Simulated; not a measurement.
# From density of states to photoemission: MoS₂

MoS₂ in the hexagonal space group P6₃/mmc; a = 3.169 Å and c = 12.324 Å. Calculated with the PBE functional (a plane-wave cutoff of 420 eV and 12 × 12 × 4 k-points); the density of states was taken on 18 × 18 × 4 k-points. Each shell's density of states is weighted with its atomic cross section and broadened (Gaussian of 0.3 eV, Lorentzian of 0.05 eV).

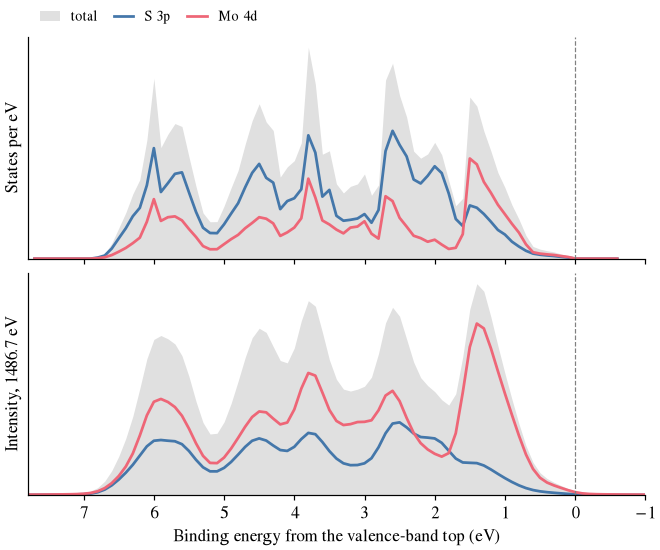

Of the filled states in the plot 60 % are S 3p, but they give 32 % of the intensity that these states yield at 1486.7 eV, since their cross section per electron is small. In the plot the spectrum peaks at 1.4 eV (Mo 4d, 82 %), 2.6 eV (Mo 4d, 55 %), 3.8 eV (Mo 4d, 63 %), 4.5 eV (Mo 4d, 50 %) and 5.9 eV (Mo 4d, 60 %). Another strong line lies outside the plot: S 3s at 12.8 eV.

Measured spectra hold satellites and a background too, and their peaks are shifted by self-energy effects.

The run (SCF, fields at the nuclei and DOS, PBE, MoS2, 6 atoms, k-mesh 12×12×4, cutoff 420 eV, dense mesh 18×18×4) took 13 s on 2 threads of Arm Neoverse V2, shared host.
